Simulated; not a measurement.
## TiAl3H: single-point calculation

System: TiAl3H (slab, 10 atoms in the cell).
Method: DFT LDA, scalar-relativistic, plane waves, PAW, PAW set soft_1, no spin polarisation.

The structure derives from a Materials Project entry. Figures and captions count atoms from 1; the log counts them from 0 in places.

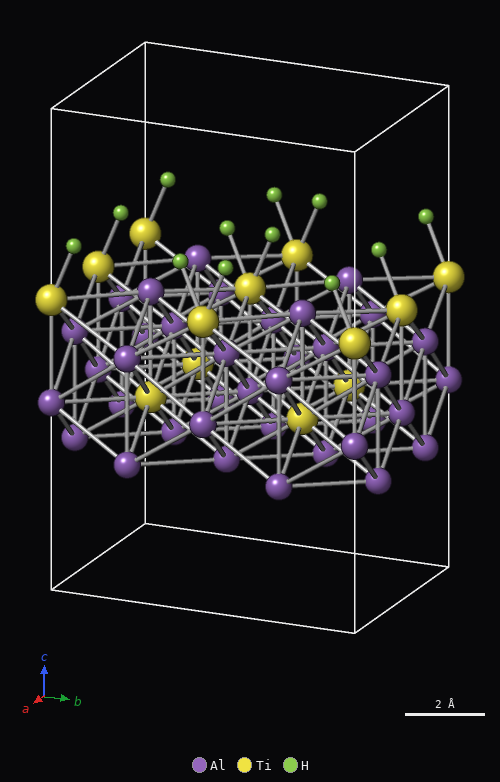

**Figure 1.** The input geometry (ball-and-stick view of the 2 × 2 repeat of the cell, with the vacuum cut short, seen slightly off an axis).

## Results in brief

```csv
quantity,value
outcome,converged
electrons treated,44
free energy,−8005.9981 eV
"work function, top face",5.80 eV
"work function, bottom face",4.39 eV
Fermi energy,−1.368 eV
gap on the k-point mesh,none (metallic)
work function (upper face),5.80 eV
largest force (length of the vector),1.855 eV/Å
hardware,"1 thread of Arm Neoverse V1, 24 GiB of memory available, shared host"
wall time,47 s
peak memory,0.6 GiB
```

## Notes

Warnings of the run: the PAW datasets were made with another functional; the exchange-correlation potential is rough where the density is thin.

## Input file
```yaml
crystal:
  lattice:
    - [5.0133158832, 0.0, 0.0]
    - [2.1650041019, 4.5217356605, 0.0]
    - [0.0, 0.0, 22.0677223531]
  atoms:
    - { symbol: Al, position: [0.5, 0.0, 0.1812602105] }
    - { symbol: Al, position: [0.0, 0.5, 0.1812602105] }
    - { symbol: Ti, position: [0.5, 0.5, 0.2418017965] }
    - { symbol: Al, position: [0.0, 0.0, 0.2418017965] }
    - { symbol: Al, position: [0.0, 0.5, 0.3061179612] }
    - { symbol: Al, position: [0.5, 0.0, 0.3061179612] }
    - { symbol: Ti, position: [0.0, 0.0, 0.3624433202] }
    - { symbol: Al, position: [0.5, 0.5, 0.3655892631] }
    - { symbol: H, position: [0.0, -0.1491029126, 0.4294834873] }
    - { symbol: H, position: [0.0, 0.1491029126, 0.4294834873] }
basis:
  ecutwfc: 420
kpoints:
  mp_grid: { grid: [6, 6, 1] }
hamiltonian:
  xc: lda
  pseudopotentials: { kind: paw, paw: { folder: soft_1 } }
scf:
  occupations: { method: gaussian, width: 0.1 }
output:
  forces: true
  eigenvalues: true
  write_density: true
  write_potential: true
  elf: true
  volumetric_format: npy
efield:
  axis: 3
  dipole_correction: true
  ramp_width: 0.04
```

Command:
```bash
dft run input.yaml --threads 1 --pin off --max-ram 3072MiB --backend cpu --events-out ev --progress --plain --runs-dir out
```

## Log
```
Warning: [file] the record states the generating functional pbe (its physics header spells it `PBE`), which answers neither for hamiltonian.xc's functional nor for the lda family's — results may be inconsistent (PPs are generated against a specific XC)
Warning: [file] the record states the generating functional pbe (its physics header spells it `PBE`), which answers neither for hamiltonian.xc's functional nor for the lda family's — results may be inconsistent (PPs are generated against a specific XC)
Warning: [file] the record states the generating functional pbe (its physics header spells it `PBE`), which answers neither for hamiltonian.xc's functional nor for the lda family's — results may be inconsistent (PPs are generated against a specific XC)
Engine: dft, aarch64-unknown-linux-gnu
Pseudopotentials: kind: paw
Pseudopotential: Al, paw, valence charge 3, recommended cutoff 420 eV (normal), [file]
Pseudopotential: Ti, paw, valence charge 12, recommended cutoff 420 eV (normal), [file]
Pseudopotential: H, paw, valence charge 1, recommended cutoff 420 eV (normal), [file]
Functional definition: SPW92
  exchange = slater_x
  correlation = pw_c
Crystal: 10 atoms, lattice volume = 500.251 Å³
Basis set: ecut = 420 eV, 9759 PW (Γ)
Bands: 32, of which v1, the nominal top of the filled ones, is band 22 counted from 1 (21 counted from 0)
Symmetry: 2 space group operations
Space group: P2 (ITA 3), of the structure as read, at distance tolerance 7.9e-5 Å
k-points: 20 of 36
Non-local potential: Al, projectors of the file, l = 0: 2, l = 1: 2, l = 2: 1
Non-local potential: Ti, projectors of the file, l = 0: 3, l = 1: 2, l = 2: 3, l = 3: 1
Non-local potential: H, projectors of the file, l = 0: 2, l = 1: 1
PAW form: soft (Blöchl's): semilocal exchange-correlation on the pseudo side does not see the compensation charge
PAW frozen core: Al, regenerated for the run's functional, and the local potential with it (the file was generated under x = pbe(κ = 0.804, μ = 0.2195149727645171), c = pbe(β = 0.06672455060314922))
PAW frozen core: Ti, regenerated for the run's functional, and the local potential with it (the file was generated under x = pbe(κ = 0.804, μ = 0.2195149727645171), c = pbe(β = 0.06672455060314922))
PAW one-centre angular grid: Al, 110 points (default); XC on 64 Gauss nodes
PAW one-centre angular grid: Ti, 590 points (default); XC on 64 Gauss nodes
PAW one-centre angular grid: H, 110 points (default); XC on 64 Gauss nodes
Initial density: superposition of atomic densities (neutral atoms: chi_scale 0, normalization atom)
Initial wavefunctions: pseudopotential atomic-orbital guess
Functional: x = slater, c = lda
SCF iter   1: F=—  HF=-8009.940992 eV  |F-HF|=—  |Δ(HF+E_count)|=         —  Δρ=2.97e-2  dr2=2.15e1  ethr=3.10e-3  p=-0.000 e·Å  D=-2.91e-7 V/Å  ΔV_dip=0.00 eV  dr2_dipole=2.40e0  V_vac-E_F(+/−)=8.09/8.09 eV  ⟨swp⟩=8.9  Hψ=3718  notcnv=0
efield: sawtooth ramp at fractional position 0.7854 (placed from the atoms, in the widest stretch of the axis that holds none; the zero of the levels goes with the place), width 0.0400; the density the first Hamiltonian is built on has a dipole p = -0.000 e·Å; the dipole correction subtracts the counter field D = -2.91e-7 V/Å, which shifts the + side's vacuum level by +0.00 eV against the − side's; the planar-averaged density in the ramp window peaks in size at 2.1e-6 e/Å³
preconditioner: auto → LDOS  [metal: Δε(μ)=0.043 eV  Ē_g=5.098 eV  σ=0.100 eV  W_gap=0.24  n_scr=62 (ndim 8)  ℏωp=8.8 eV  f_vac=0.580  D(μ)=6.67/eV (n_scr^D=36)  β→1.0]
SCF iter   2: F=—  HF=-8006.438362 eV  |F-HF|=—  |Δ(HF+E_count)|=    3.50e0  Δρ=1.60e-2  dr2=3.14e0  ethr=3.10e-3  p=-0.239 e·Å  D=-8.65e-2 V/Å  ΔV_dip=1.91 eV  dr2_dipole=1.60e-1  V_vac-E_F(+/−)=5.73/3.82 eV  ⟨swp⟩=4.2  Hψ=1829  notcnv=0  defer=36
SCF iter   3: F=—  HF=-8006.031348 eV  |F-HF|=—  |Δ(HF+E_count)|=   4.07e-1  Δρ=3.47e-3  dr2=2.19e-1  ethr=3.10e-3  p=-0.150 e·Å  D=-5.42e-2 V/Å  ΔV_dip=1.20 eV  dr2_dipole=2.40e-2  V_vac-E_F(+/−)=5.98/4.79 eV  ⟨swp⟩=3.8  Hψ=1318  notcnv=0  defer=45
SCF iter   4: F=—  HF=-8005.999793 eV  |F-HF|=—  |Δ(HF+E_count)|=   3.16e-2  Δρ=1.12e-3  dr2=1.02e-2  ethr=4.99e-4  p=-0.182 e·Å  D=-6.57e-2 V/Å  ΔV_dip=1.45 eV  dr2_dipole=1.78e-4  V_vac-E_F(+/−)=5.85/4.40 eV  ⟨swp⟩=2.1  Hψ=1019  notcnv=0  defer=55
SCF iter   5: F=—  HF=-8005.998189 eV  |F-HF|=—  |Δ(HF+E_count)|=   1.60e-3  Δρ=4.66e-4  dr2=2.17e-3  ethr=2.32e-5  p=-0.180 e·Å  D=-6.52e-2 V/Å  ΔV_dip=1.44 eV  dr2_dipole=2.34e-4  V_vac-E_F(+/−)=5.82/4.38 eV  ⟨swp⟩=2.6  Hψ=1173  notcnv=0  defer=55
SCF iter   6: F=—  HF=-8005.998082 eV  |F-HF|=—  |Δ(HF+E_count)|=   1.07e-4  Δρ=1.42e-4  dr2=2.00e-4  ethr=4.93e-6  p=-0.177 e·Å  D=-6.41e-2 V/Å  ΔV_dip=1.41 eV  dr2_dipole=2.18e-5  V_vac-E_F(+/−)=5.80/4.39 eV  ⟨swp⟩=2.5  Hψ=851  notcnv=0  defer=55
SCF iter   7: F=—  HF=-8005.998090 eV  |F-HF|=—  |Δ(HF+E_count)|=   8.28e-6  Δρ=5.12e-5  dr2=2.29e-5  ethr=4.54e-7  p=-0.176 e·Å  D=-6.36e-2 V/Å  ΔV_dip=1.40 eV  dr2_dipole=1.52e-8  V_vac-E_F(+/−)=5.80/4.39 eV  ⟨swp⟩=2.8  Hψ=942  notcnv=0  defer=55
SCF iter   8: F=—  HF=-8005.998141 eV  |F-HF|=—  |Δ(HF+E_count)|=   5.09e-5  Δρ=2.13e-5  dr2=3.67e-6  ethr=5.20e-8  p=-0.176 e·Å  D=-6.35e-2 V/Å  ΔV_dip=1.40 eV  dr2_dipole=6.26e-9  V_vac-E_F(+/−)=5.80/4.39 eV  ⟨swp⟩=2.6  Hψ=989  notcnv=0  defer=55
SCF iter   9: F=—  HF=-8005.998143 eV  |F-HF|=—  |Δ(HF+E_count)|=   1.19e-6  Δρ=8.30e-6  dr2=5.94e-7  ethr=8.35e-9  p=-0.176 e·Å  D=-6.35e-2 V/Å  ΔV_dip=1.40 eV  dr2_dipole=1.99e-8  V_vac-E_F(+/−)=5.80/4.39 eV  ⟨swp⟩=2.5  Hψ=968  notcnv=0  defer=55
SCF iter  10: F=-8005.998143 eV  HF=-8005.998143 eV  |F-HF|=7.67e-9  |Δ(HF+E_count)|=   8.58e-8  Δρ=2.03e-6  dr2=5.59e-8  ethr=2.27e-10  p=-0.176 e·Å  D=-6.35e-2 V/Å  ΔV_dip=1.40 eV  dr2_dipole=5.53e-9  V_vac-E_F(+/−)=5.80/4.39 eV  ⟨swp⟩=27.4  Hψ=6108  notcnv=0
SCF 1 converged in 10 iterations: F = -8005.998143 eV  dr2 = 5.59e-8
  greatest PAW one-centre occupation: 0.998 electrons in one spin orbital (limit 2), on the Ti atom at site 6 (counted from 0), in its partial waves of l = 0
```

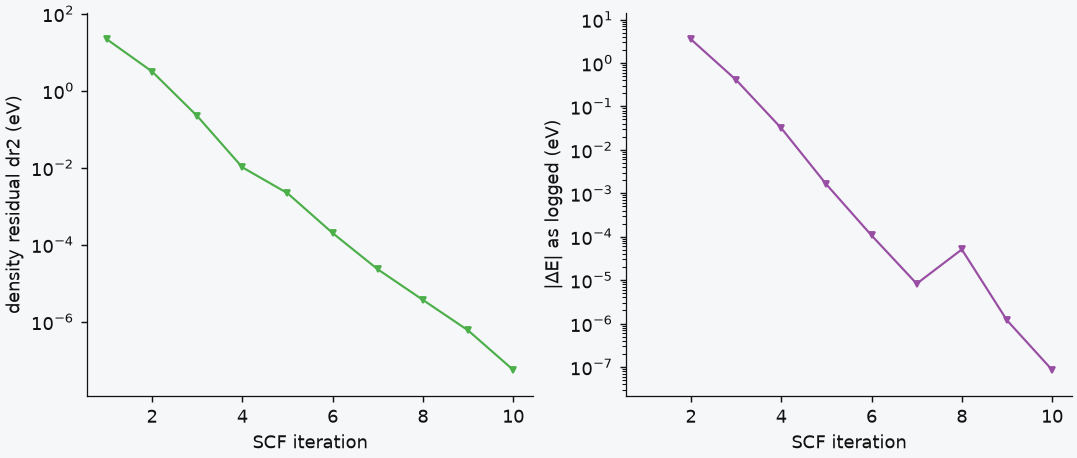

**Figure 2.** Convergence of the self-consistent field: density residual dr2 and size of the energy change against the SCF iteration. The residual falls at every step.

```
WARN: The output density's exchange-correlation potential varies sharply where the density is thin. Do not read a vacuum level from v_tot or v_xc, or from such a field of the output density. On a cell that repeats whose density bears no net charge and no dipole along the vacuum's axis use v_es (v_loc + v_h of the components); under efield.dipole_correction with no amplitude use v_es + v_field, which holds any external_charges[].barrier, or the levels of the report's work_function block, which leave it out; under a non-zero efield.amplitude the vacuum is tilted and has no level; on a cell that repeats and bears such a dipole with no correction it is tilted too, and efield.dipole_correction with no amplitude gives each side of its ramp a level where efield: is served; in a cell that repeats whose density bears a net charge (total_charge, or a fill off its count) it is curved and has none; of a slab under crystal.periodic whose density bears no net charge use v_es, which has a level on each side, short of where the two are joined; of another it falls or rises all the way out and has none; of a slab beside external_charges read slab_vacuum_level instead, which it has where they leave it neutral. The grid or the basis barely resolves most such structure, and the values can differ between equally converged runs; as a rule a tighter scf.convergence.dr2_threshold does not remove it. Where the density itself ripples (under the LDA too) a higher basis.ecutwfc lessens it. The files hold the spikes' plane waves up to the density's cutoff. Files: v_tot_of_output_density and the like, and their columns of v_z.tsv (output.write_potential); v_xc_of_output_density and the like, and their columns of v_comp_z.tsv (output.write_potential_components). Measured: with its Gaussian average of σ = 0.25 Å subtracted twice, the exchange-correlation potential is over 0.1 eV at 157 of the grid points where the equally averaged density (valence and model cores) is under 1e-3 e/Å³, and 0.295 eV at the most among them, at an averaged density of 1.1e-5 e/Å³. The input density's (outcome.potential() and, of a run that writes arrays, v_tot and v_xc) is over 0.1 eV, so measured, at 167 points of its own thin density, 0.296 eV at the most. See output.write_potential in the manual, Limitations
SCF converged after 10 iterations
Free energy (F): -8005.998143 eV
Harris-Foulkes:  -8005.998143 eV  (|F-HF|=7.67e-9)
Internal energy: -8005.956778 eV  (E = F + TS)
E sigma→0 (E₀):  -8005.977460 eV
Entropy (-TS):   -0.041365 eV (-4.136 meV/atom)
Fermi energy:    -1.368435 eV
Dipole field:    D = -0.063584 V/Å  (p = -0.175782 e·Å, saw-weighted, corrected)
Work function:   Φ+ = 5.7975 eV   Φ− = 4.3944 eV
Levels:          The Fermi level and band energies are counted from a zero that moves with the ramp; work functions are not
--- Per-component energies (eV) ---
  E_band       = -754.285345
  E_kinetic    = 718.495517
  E_local      = -18298.077948  (includes V_loc(G=0)·N_el)
  E_nonlocal   = 198.768540
  E_hartree    = 8742.442390
  E_xc         = -466.588770
  E_vxc        = -482.527655  (∫ρ·V_xc dr)
  E_paw        = -4661.242830  (= ΣΔE_a)
  E_vpaw       = -375.032567  (= ΣTr[D̂ρ^β])
  E_aug_tail   = -0.001882  (compensation charges beyond the density's cutoff)
  E_efield     = 0.005588  (sawtooth field / dipole correction)
  E_vefield    = -0.802670  (∫n·V_field dr)
  E_ewald      = 5759.256416
  E_core_change = 0.986201  (= ΣΔE_core)
  E_smearing   = -0.041365  (= −TS)
  E_closure    = 0.000000  (closes the sum)
  Σ components = -8005.998143   (vs F -8005.998143, Δ=0.00e0)
--- Forces (eV/Å), atoms counted from 1 ---
  atom   1  Al     0.00000000     0.00000000     0.57531182
  atom   2  Al     0.00000000     0.00000000     0.55928505
  atom   3  Ti     0.00000000     0.00000000    -0.40047072
  atom   4  Al     0.00000000     0.00000000    -0.74091288
  atom   5  Al     0.00000000     0.00000000    -0.24172619
  atom   6  Al     0.00000000     0.00000000    -0.15455639
  atom   7  Ti     0.00000000     0.00000000    -1.85504800
  atom   8  Al     0.00000000     0.00000000     0.66697336
  atom   9  H      0.54078560    -0.54836976     0.79563734
  atom  10  H     -0.54078560     0.54836976     0.79563734
  max |Σ_I F_I| component: 1.31e-4 eV/Å
--- Band table (eV; the first three rows and the last of 20) ---
  k-point 0: bands = ["-57.2909", "-56.8804", "-34.0240", "-33.8632", "-33.7861", "-33.7040", "-33.4611", "-33.4001", "-10.4639", "-8.1540", "-5.5140", "-4.9365", "-4.6765", "-4.3715", "-3.3856", "-3.3625", "-3.3298", "-2.5069", "-2.3245", "-2.2465", "-1.8993", "-1.7955", "-1.7565", "-1.3153", "-0.1679", "0.2235", "0.5389", "1.0041", "1.0524", "1.0964", "1.5680", "2.0069"]
  k-point 1: bands = ["-57.2909", "-56.8804", "-34.0240", "-33.8634", "-33.7865", "-33.7042", "-33.4615", "-33.4000", "-10.2619", "-7.9726", "-6.0060", "-5.4009", "-5.0135", "-4.2291", "-3.5998", "-3.5497", "-2.9322", "-2.6264", "-2.4023", "-2.0721", "-1.7689", "-1.6947", "-1.6082", "-1.1194", "-0.2314", "0.0097", "0.6135", "0.6846", "0.9239", "1.3065", "1.8055", "2.1703"]
  k-point 2: bands = ["-57.2908", "-56.8804", "-34.0240", "-33.8638", "-33.7872", "-33.7045", "-33.4623", "-33.3999", "-9.6693", "-7.6192", "-7.2364", "-5.5407", "-5.2400", "-4.7344", "-4.2047", "-3.6550", "-2.9202", "-2.6372", "-2.1943", "-1.9224", "-1.7454", "-1.4597", "-1.0567", "-0.8108", "-0.5323", "-0.0245", "0.4251", "0.6454", "1.1453", "1.3920", "1.9559", "2.3578"]
  k-point 19: bands = ["-57.2908", "-56.8804", "-34.0237", "-33.8649", "-33.7868", "-33.7049", "-33.4620", "-33.3998", "-8.8850", "-8.0336", "-6.7349", "-6.5923", "-5.3907", "-5.2125", "-3.9291", "-3.4068", "-3.3731", "-3.3228", "-2.2353", "-1.8540", "-1.6760", "-1.0032", "-0.8530", "-0.5433", "-0.5079", "-0.4543", "0.1711", "0.5176", "1.1674", "1.5313", "1.9845", "2.1408"]
```

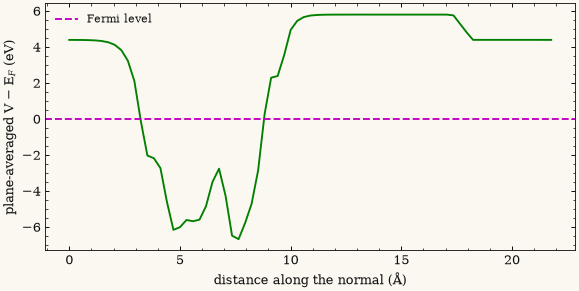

**Figure 3.** Plane average of the electrostatic potential energy of an electron across the cell, from the Fermi level. The vacuum level lies 5.80 eV above the Fermi level on the upper side and 4.39 eV on the lower.

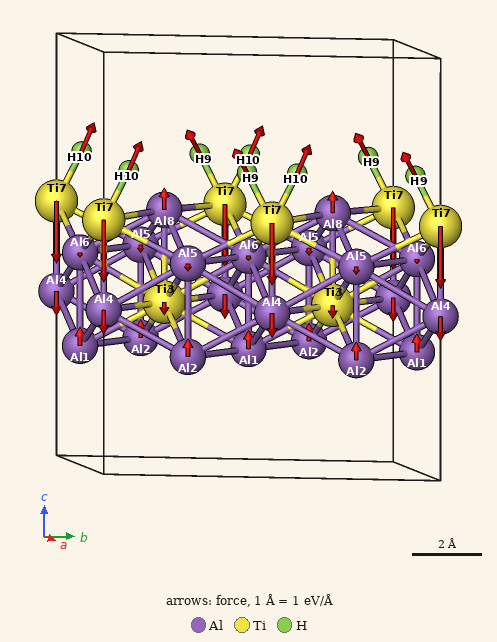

**Figure 4.** Forces on the atoms as red arrows (ball-and-stick view of the 1 × 2 repeat of the cell, with the vacuum cut short, seen slightly off an axis; atoms are numbered from 1 in the order of the input). The largest act on Ti7 (1.86 eV/Å); H9, H10 (1.11 eV/Å); Al4 (0.74 eV/Å); Al8 (0.67 eV/Å), among others. The geometry is not a stationary point of this energy.

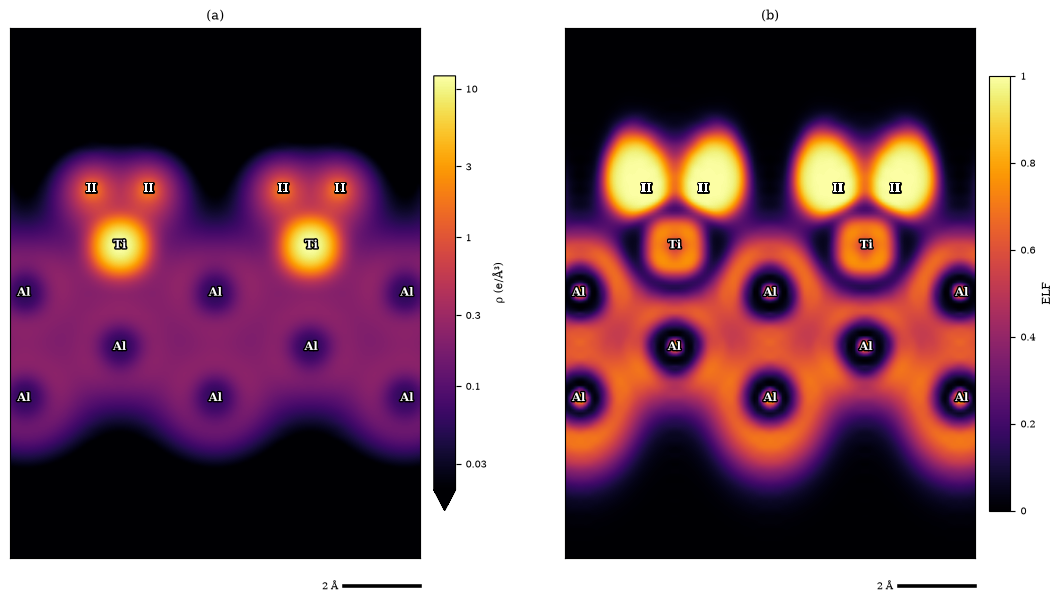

**Figure 5.** (a) valence charge density (pseudo); (b) ELF on the (100) plane of the calculation cell, a cut from vacuum to vacuum. Ti–H (1.66 Å): ρ is about 1.1 e/Å³ halfway, with its minimum of 0.72 e/Å³ about 1.1 Å from Ti; the ELF climbs to about 1 towards the hydrogen, as it does in any bond to H. Ti–Al (2.66 Å): ρ at the midpoint is about 0.23 e/Å³; the ELF is about 0.30 at the midpoint (no localised pair between them). Al–Al (2.76 Å): ρ at the midpoint is about 0.22 e/Å³; the ELF peaks at about 0.65 between the atoms. Ti–Al (2.80 Å): the density is about 0.21 e/Å³ at the midpoint; the ELF is about 0.35 at the midpoint; no shared electron pair. Al–Al (2.84 Å): the density is about 0.21 e/Å³ at the midpoint; the ELF peaks at about 0.70 between the atoms. The density dies away to nearly zero in the vacuum. The strong features right at Ti lie inside the PAW spheres (semicore, d or f shells) and say nothing about bonding. In a PAW calculation such maps are meaningful between the atoms, not at the nuclei.

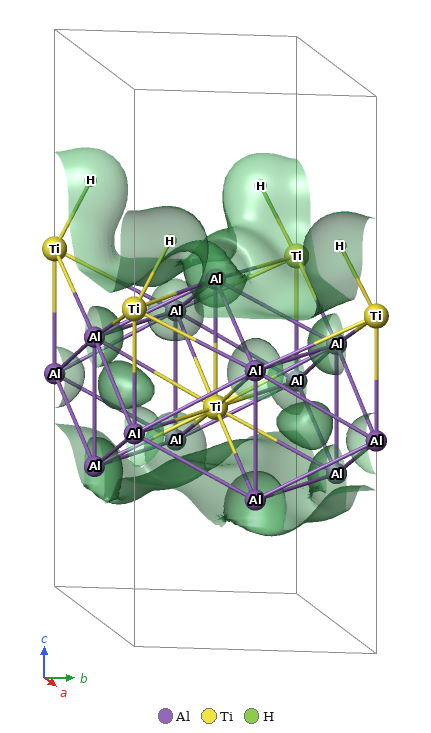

**Figure 6.** Isosurface of the valence pseudo-density at 0.15 e/Å³ (green), seen slightly off an axis. Sticks mark near contacts. At this value the density is joined into sheets; it holds about 85 % of the electrons treated as valence (semicore included). On the grid the lowest density along these lines, outside the cores, is 0.72 e/Å³ (Ti–H, 1.66 Å), 0.23 e/Å³ (Ti–Al, 2.66 Å), 0.26 e/Å³ (Al–Al, 2.67 Å) and 0.2 e/Å³ (Ti–Al, 2.73 Å).
